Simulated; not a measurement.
# Counting the atoms in a cell of LaB₂C₂

LaB₂C₂ (space group P4/mbm, No. 127), with a = 5.380 Å and c = 3.913 Å. Cell and atoms were relaxed with PBEsol.

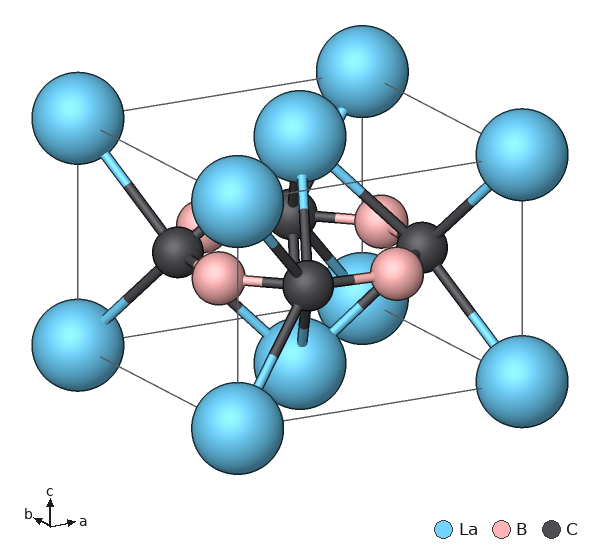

An atom on a face belongs half to this cell, one on an edge a quarter and one at a corner an eighth, since the neighbouring cells share it. That gives:

| element | place | drawn | share of each | atoms |
| --- | --- | --- | --- | --- |
| La | at a corner | 8 | 1/8 | 1 |
| La | on a face | 2 | 1/2 | 1 |
| B | inside | 4 | 1 | 4 |
| C | inside | 4 | 1 | 4 |

So the cell holds 2 La, 4 B and 4 C, which is two formula units of LaB₂C₂.

Its volume is 113.24 Å³ and the atoms in it weigh 369.09 u, so the density is 369.09 × 1.6605 / 113.24 = 5.41 g/cm³.

The structure is taken as given: this run doesn't tell whether it is the form that the compound takes at room conditions.

Measured cost: 2.4 min on 1 thread of Arm Neoverse V1, shared host (cell relaxation, PBEsol, LaB2C2, 10 atoms, k-mesh 7×7×10, cutoff 420 eV).
